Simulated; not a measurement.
# NS (doublet): wave-function methods side by side at distance N1–S2 = 1.321 Å, cc-pVDZ, part 2 of 2

Gaussian basis; cc-pVDZ, core rule «outside noble gas», up to 6 orbitals frozen. Earlier steps stand in the parts before.

### Step 9. CASSCF and MRCISD+Q, 3 electrons in 3 orbitals

Input file in.yaml:

```yaml
crystal:
  periodic: [false, false, false]
  atoms:
    - {symbol: N, position_ang: [0.000000, 0.000000, 0.000000]}
    - {symbol: S, position_ang: [0.000000, 0.000000, 1.321000]}
basis:
  gaussian: {orbitals: cc-pVDZ}
magnetization: {spin_polarized: false, initial_magnetization: 1}
correlation: {method: fic_mrcisd_q, electrons: outside_noble_gas, active_space: {window: {electrons: 3, orbitals: 3}}}
```

The run is started by

```sh
> dft run in.yaml --threads 1 --pin off --events-out ev --progress --plain --max-ram 2393MiB
```

Output, cut to the lines that bear on the results:

```text
Functional definition: HF
  name "HF"
  cite "Fock, Z. Phys. 61, 126 (1930) doi:10.1007/BF01340294"
  parent pbe
[...]
330 factors; integrals over basis functions are off by at most 1.4e-3 eV
[...]
mean field -12295.62084074 eV, -451.8557316259 hartree, gradient 3.4e-6 eV, S^2 0.750000; 2 other end points of the search recorded, 0 dependent functions left out
reference -12295.62084074 eV, -451.8557316259 hartree; 12, 11 occupied and 20, 21 virtual orbitals, 330 factors
state -12296.30582427 eV, -451.8809043063 hartree
contracted CI cycle   1: correlation 0.00000000 eV, 0.0000000000 hartree, residual 2.36e1 eV
contracted CI cycle   2: correlation -6.33204927 eV, -0.2326985188 hartree, residual 4.34e0 eV
contracted CI cycle   3: correlation -6.58166340 eV, -0.2418716686 hartree, residual 1.06e0 eV
contracted CI cycle   4: correlation -6.59901712 eV, -0.2425094062 hartree, residual 3.20e-1 eV
contracted CI cycle   5: correlation -6.60071182 eV, -0.2425716854 hartree, residual 1.03e-1 eV
contracted CI cycle   6: correlation -6.60089720 eV, -0.2425784979 hartree, residual 3.54e-2 eV
contracted CI cycle   7: correlation -6.60092064 eV, -0.2425793592 hartree, residual 1.37e-2 eV
contracted CI cycle   8: correlation -6.60092439 eV, -0.2425794970 hartree, residual 5.35e-3 eV
contracted CI cycle   9: correlation -6.60092491 eV, -0.2425795163 hartree, residual 1.76e-3 eV
contracted CI cycle  10: correlation -6.60092497 eV, -0.2425795182 hartree, residual 5.74e-4 eV
state -12296.30582427 eV, -451.8809043063 hartree; corrected -12303.51733757 eV, -452.1459225322 hartree
Total energy: -12303.51733757 eV, -452.1459225322 hartree
```

It took 0.48 s on 1 thread of Intel Xeon Platinum 8488C, shared host.

From the report: 5 determinants; active occupations 1.93, 1.00, 0.07.

### Step 10. CASSCF and NEVPT2, 3 electrons in 3 orbitals

Edit in.yaml of step 9 so:

```diff
@@ -8,2 +8,2 @@
 magnetization: {spin_polarized: false, initial_magnetization: 1}
-correlation: {method: fic_mrcisd_q, electrons: outside_noble_gas, active_space: {window: {electrons: 3, orbitals: 3}}}
+correlation: {method: sc_nevpt2, electrons: outside_noble_gas, active_space: {window: {electrons: 3, orbitals: 3}}}
```

Same command.

Output:

```text
Functional definition: HF
  name "HF"
  cite "Fock, Z. Phys. 61, 126 (1930) doi:10.1007/BF01340294"
  parent pbe
  exchange = exact_x
  correlation = 0
330 factors; integrals over basis functions are off by at most 1.4e-3 eV
mean field evaluation 1: about -12294.1628 eV, gradient 2.3e1 eV
mean field evaluation 2: about -12294.1723 eV, gradient 2.3e1 eV
mean field evaluation 4: about -12295.5960 eV, gradient 1.9e0 eV
mean field evaluation 8: about -12295.6208 eV, gradient 6.3e-2 eV
mean field evaluation 16: about -12295.6204 eV, gradient 3.3e-1 eV
mean field -12295.62084074 eV, -451.8557316259 hartree, gradient 3.4e-6 eV, S^2 0.750000; 2 other end points of the search recorded, 0 dependent functions left out
reference -12295.62084074 eV, -451.8557316259 hartree; 12, 11 occupied and 20, 21 virtual orbitals, 330 factors
state -12296.30582427 eV, -451.8809043063 hartree
state -12296.30582427 eV, -451.8809043063 hartree; corrected -12303.02478862 eV, -452.1278216920 hartree
Total energy: -12303.02478862 eV, -452.1278216920 hartree
```

Wall time 0.36 s (1 thread of Intel Xeon Platinum 8488C, shared host).

From the report: 5 determinants; active occupations 1.93, 1.00, 0.07.

### Step 11. CASSCF and MRCISD+Q, 11 electrons in 8 orbitals

Input file in.yaml:

```yaml
crystal:
  periodic: [false, false, false]
  atoms:
    - {symbol: N, position_ang: [0.000000, 0.000000, 0.000000]}
    - {symbol: S, position_ang: [0.000000, 0.000000, 1.321000]}
basis:
  gaussian: {orbitals: cc-pVDZ}
magnetization: {spin_polarized: false, initial_magnetization: 1}
correlation: {method: fic_mrcisd_q, electrons: outside_noble_gas, active_space: {window: {electrons: 11, orbitals: 8}, shells: [{species: "N", l: s, shell: 2}, {species: "N", l: p, shell: 2}, {species: S, l: s, shell: 3}, {species: S, l: p, shell: 3}]}}
```

Launched as before.

Output, cut to the lines that bear on the results:

```text
Functional definition: HF
  name "HF"
  cite "Fock, Z. Phys. 61, 126 (1930) doi:10.1007/BF01340294"
  parent pbe
[...]
585 factors; integrals over basis functions are off by at most 1.6e-7 eV
[...]
mean field -12295.62092598 eV, -451.8557347584 hartree, gradient 3.4e-6 eV, S^2 0.750000; 2 other end points of the search recorded, 0 dependent functions left out
reference -12295.62092598 eV, -451.8557347584 hartree; 12, 11 occupied and 20, 21 virtual orbitals, 585 factors
state -12297.81381767 eV, -451.9363220416 hartree
contracted CI cycle   1: correlation 0.00000000 eV, 0.0000000000 hartree, residual 2.15e1 eV
contracted CI cycle   2: correlation -5.19905308 eV, -0.1910616766 hartree, residual 4.13e0 eV
contracted CI cycle   3: correlation -5.39488729 eV, -0.1982584512 hartree, residual 8.65e-1 eV
contracted CI cycle   4: correlation -5.40404036 eV, -0.1985948203 hartree, residual 2.24e-1 eV
contracted CI cycle   5: correlation -5.40465014 eV, -0.1986172292 hartree, residual 5.71e-2 eV
contracted CI cycle   6: correlation -5.40468824 eV, -0.1986186295 hartree, residual 1.45e-2 eV
contracted CI cycle   7: correlation -5.40469058 eV, -0.1986187156 hartree, residual 3.52e-3 eV
contracted CI cycle   8: correlation -5.40469073 eV, -0.1986187208 hartree, residual 7.84e-4 eV
state -12297.81381767 eV, -451.9363220416 hartree; corrected -12303.60897597 eV, -452.1492901811 hartree
Total energy: -12303.60897597 eV, -452.1492901811 hartree
Checks for a lower state left out: starts, orbital_swaps
```

Wall time 1.8 s (1 thread of Intel Xeon Platinum 8488C, shared host).

From the report: 392 determinants; active occupations 2.00, 1.99, 1.98, 1.98, 1.94, 1.02, 0.07, 0.02.

### Step 12. CASSCF and NEVPT2, 11 electrons in 8 orbitals

Input file in.yaml:

```yaml
crystal:
  periodic: [false, false, false]
  atoms:
    - {symbol: N, position_ang: [0.000000, 0.000000, 0.000000]}
    - {symbol: S, position_ang: [0.000000, 0.000000, 1.321000]}
basis:
  gaussian: {orbitals: cc-pVDZ}
magnetization: {spin_polarized: false, initial_magnetization: 1}
correlation: {method: sc_nevpt2, electrons: outside_noble_gas, active_space: {window: {electrons: 11, orbitals: 8}, shells: [{species: "N", l: s, shell: 2}, {species: "N", l: p, shell: 2}, {species: S, l: s, shell: 3}, {species: S, l: p, shell: 3}]}}
```

Launched as before.

Output:

```text
Functional definition: HF
  name "HF"
  cite "Fock, Z. Phys. 61, 126 (1930) doi:10.1007/BF01340294"
  parent pbe
  exchange = exact_x
  correlation = 0
585 factors; integrals over basis functions are off by at most 1.6e-7 eV
mean field evaluation 1: about -12294.1628 eV, gradient 2.3e1 eV
mean field evaluation 2: about -12294.1724 eV, gradient 2.3e1 eV
mean field evaluation 4: about -12295.5961 eV, gradient 1.9e0 eV
mean field evaluation 8: about -12295.6209 eV, gradient 6.3e-2 eV
mean field evaluation 16: about -12295.6206 eV, gradient 3.3e-1 eV
mean field -12295.62092598 eV, -451.8557347584 hartree, gradient 3.4e-6 eV, S^2 0.750000; 2 other end points of the search recorded, 0 dependent functions left out
reference -12295.62092598 eV, -451.8557347584 hartree; 12, 11 occupied and 20, 21 virtual orbitals, 585 factors
state -12297.81381767 eV, -451.9363220416 hartree
state -12297.81381767 eV, -451.9363220416 hartree; corrected -12302.50756597 eV, -452.1088141101 hartree
Total energy: -12302.50756597 eV, -452.1088141101 hartree
Checks for a lower state left out: starts, orbital_swaps
```

Wall time 0.96 s (1 thread of Intel Xeon Platinum 8488C, shared host).

From the report: 392 determinants; active occupations 2.00, 1.99, 1.98, 1.98, 1.94, 1.02, 0.07, 0.02.

### Step 13. How many determinants matter

Natural occupations of the CASSCF valence state about the gap (report; correlated orbitals 2 to 8): 1.993, 1.980, 1.979, 1.940, 1.020, 0.068, 0.023. The count of effectively unpaired electrons, Σ n²(2 − n)², is 1.04; a single determinant of this spin has 1.

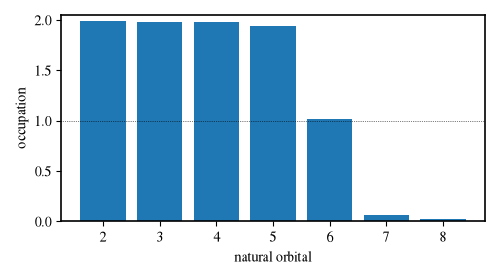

Natural occupations of the CASSCF valence state.

### Step 14. All levels against the top one

The yardstick is UCCSDT(Q), where the cluster series has nearly closed. Rows without a time come out of other runs: HF, MP2 and CCSD of CCSD(T), CCSDT of CCSDT(Q), CASSCF and MRCISD of the multireference runs. The times of RCCSD(T), UCCSD(T) include forces.

Differences are taken before rounding.

```
          method  energy from the lowest RHF (meV)  from UCCSDT(Q) (meV)    time
             RHF                               0.0               +8016.0        
             UHF                            -201.2               +7814.7        
            RMP2                           -7372.0                +644.0        
            UMP2                           -7219.9                +796.0        
            CISD                           -7145.0                +871.0     1 s
           RCCSD                           -7694.0                +321.9        
           UCCSD                           -7705.5                +310.5        
        RCCSD(T)                           -7976.1                 +39.9   1.1 s
        UCCSD(T)                           -7974.0                 +42.0     1 s
         BCCD(T)                           -7975.3                 +40.6  0.69 s
          RCCSDT                           -7986.4                 +29.6        
          UCCSDT                           -7988.0                 +28.0        
       RCCSDT(Q)                           -8015.6                  +0.4   6.5 s
       UCCSDT(Q)                           -8016.0                     0   5.5 s
     CASSCF pair                            -685.0               +7331.0        
     NEVPT2 pair                           -7403.9                +612.0  0.36 s
     MRCISD pair                           -7285.9                +730.0        
   MRCISD+Q pair                           -7896.5                +119.5  0.48 s
  CASSCF valence                           -2193.0               +5823.0        
  NEVPT2 valence                           -6886.7               +1129.2  0.96 s
  MRCISD valence                           -7597.7                +418.3        
MRCISD+Q valence                           -7988.1                 +27.8   1.8 s
```

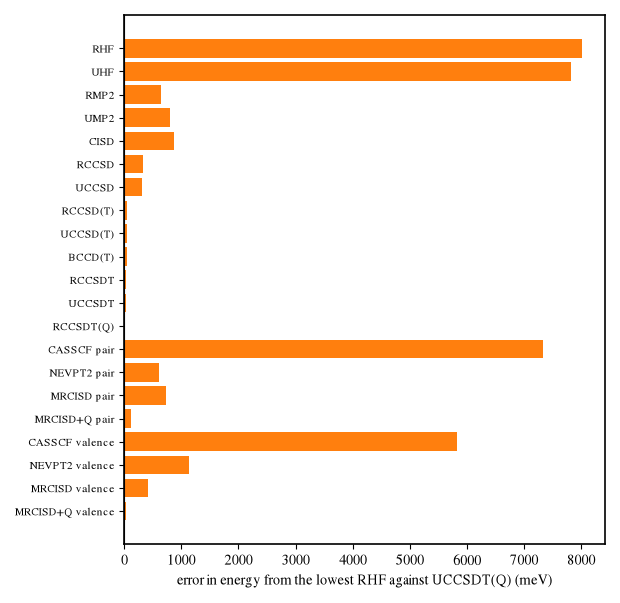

Error of each method against UCCSDT(Q).

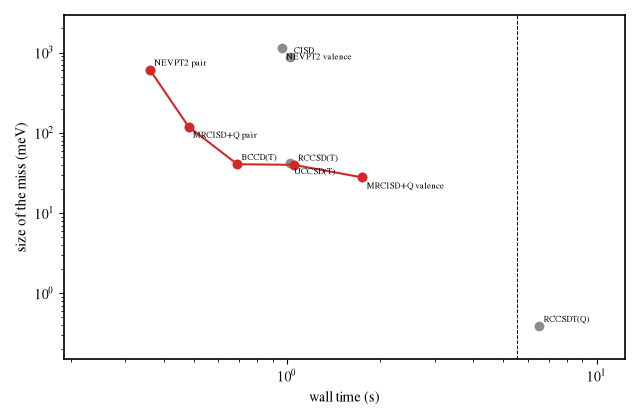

Accuracy for the time spent; red marks the levels that beat every quicker one drawn (of those quicker than the yardstick), and the dashed line is the time of UCCSDT(Q). Times are from a shared host.

### Step 15. What came out

The summary covers parts 1 to 2.

| quantity | value |
| --- | --- |
| UCCSDT(Q) below the RHF energy | -8.0160 eV |
| RMP2 from UCCSDT(Q) | +644.0 meV |
| UMP2 from UCCSDT(Q) | +796.0 meV |
| RCCSD from UCCSDT(Q) | +321.9 meV |
| RCCSD(T) from UCCSDT(Q) | +39.9 meV |
| UCCSD(T) from UCCSDT(Q) | +42.0 meV |
| RCCSDT(Q) from UCCSDT(Q) | +0.4 meV |
| NEVPT2 pair from UCCSDT(Q) | +612.0 meV |
| MRCISD+Q pair from UCCSDT(Q) | +119.5 meV |
| NEVPT2 valence from UCCSDT(Q) | +1129.2 meV |
| levels within 1 kcal/mol (43 meV) | RCCSD(T), UCCSD(T), BCCD(T), RCCSDT, UCCSDT, RCCSDT(Q), MRCISD+Q valence |
| T1 diagnostic | 0.016 |
| effectively unpaired electrons | 1.04 |

**Reading.** RCCSD(T) lands +39.9 meV from the yardstick (0.5 % of the correlation energy). One determinant dominates. Of the multireference levels listed MRCISD+Q valence comes nearest in total energy (+27.8 meV), which doesn't show that its space is the better one. These misses are within one basis, not against nature; the frozen cores of restricted and unrestricted runs differ, which can shift their rows.

MRCISD+Q valence reaches 27.8 meV from the reference in 1.8 s, where UCCSDT(Q) took 5.5 s; the quickest level in the cost chart, NEVPT2 pair, takes 0.36 s and misses by 612.0 meV.
